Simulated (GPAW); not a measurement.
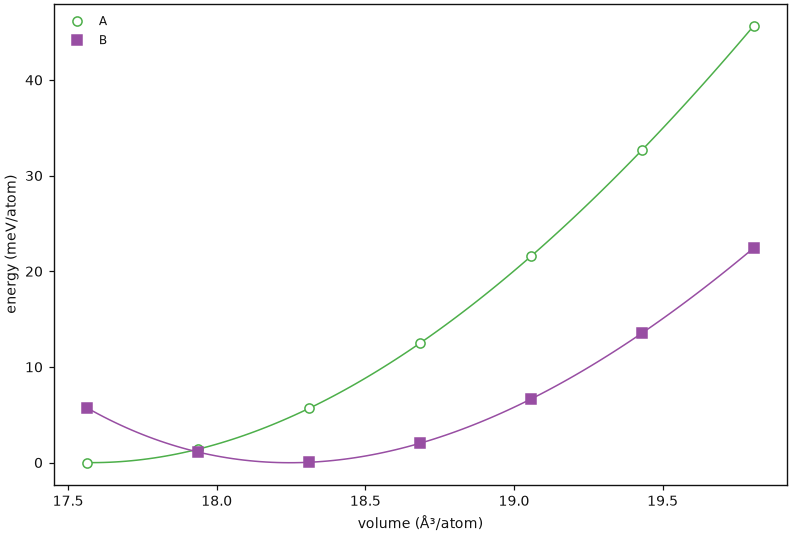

The figure compares two calculations of the energy against volume, each curve from its own zero. The first is for Ga, space group Cmcm (No. 63).

The cell holds 2 atoms.

Calculation (GPAW 26.7.0): PAW DFT in plane waves, on a grid or in atomic orbitals, no spin polarisation; energies at scaled volumes of the given cell, shape and fractions fixed, counted from the fit's minimum, third-order Birch-Murnaghan fit. Level: LDA.

k mesh 8×8×7; occupations Fermi–Dirac; smearing width 0.05 eV; potentials GPAW PAW data sets (gpaw data 1.2.1); wave cutoff 600 eV; program settings basis pw.

In the second, the level changes from LDA to r2SCAN.

Q: Which of A and B is the second calculation, and what did the change do?

A: B. The equilibrium volume rises from 17.58 to 18.25 Å³/atom (+3.8 %) and the bulk modulus hardly changes (64.7 and 65.7 GPa).

For both, limits of the calculation: the fit and the printed pressures don't fully agree, or the minimum lies near the end of the range; shape and atomic fractions are frozen while scaling, which makes layered, chain and framework solids too stiff.

V0 and the bulk modulus come from third-order Birch–Murnaghan fits.

Wall time of the runs with 2 atoms in the input: LDA equation of state, 4.6 min on one thread of Arm Neoverse N1; r2SCAN equation of state, 12 min on one thread of Arm Neoverse V2. Each time covers all that its run computed. The hosts were shared with other jobs, which can slow a run.
